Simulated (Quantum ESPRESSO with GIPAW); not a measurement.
# C₃H₄O₄: ¹³C shift tensor and powder pattern

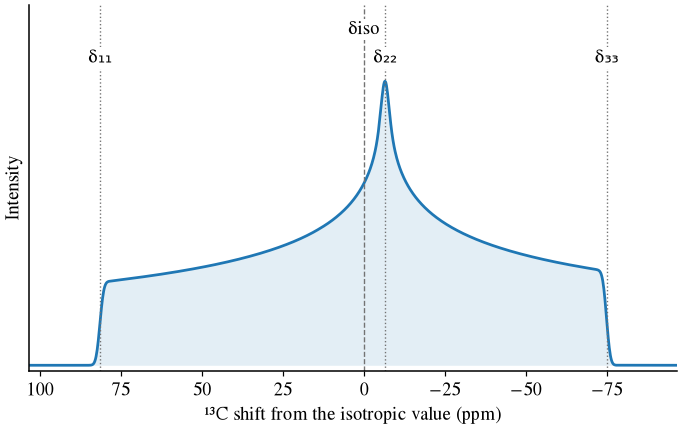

C₃H₄O₄ (space group P1̄, No. 2). Shieldings were computed by the GIPAW method with PBE in Quantum ESPRESSO, after the atoms had been relaxed with PBE-D3(BJ) in the given cell. The plot shows what one of the C sites, C(2), would give in a powder that doesn't spin, from the shielding tensor alone; couplings to other nuclei are left out, and 2.2 ppm of broadening is added. No reference line is used, so all values count from the isotropic shift.

C(2) has two O and one C at 1.24 to 1.52 Å. The pattern begins at δ₁₁ = 81.4 ppm, peaks at δ₂₂ = −6.5 ppm and ends at δ₃₃ = −74.9 ppm: the shifts with the field along each of the tensor's own axes. The span is 156.3 ppm and the skew −0.13. Fast spinning at the magic angle would gather all this into one line at zero, the mean of the three. The most shielded direction (δ₃₃) stands at right angles to the plane of the three O and C neighbours.

Wall times in the study that this comes from, which may hold more runs than are used here (PBE, H4C3O4, 22 atoms, k-mesh 3×3×2, cutoff 55 Ry), all on 4 MPI ranks of Arm Neoverse V1, shared host:

| program | run | wall time |
| --- | --- | --- |
| Quantum ESPRESSO's pw.x | SCF | 2 min |
| Quantum ESPRESSO's gipaw.x | NMR shieldings | 15 min |

Each time is that of one step. Some steps read the files of earlier runs, which need not all be listed here.

[This study's Quantum ESPRESSO runs used a patched development version (8.0dev).]
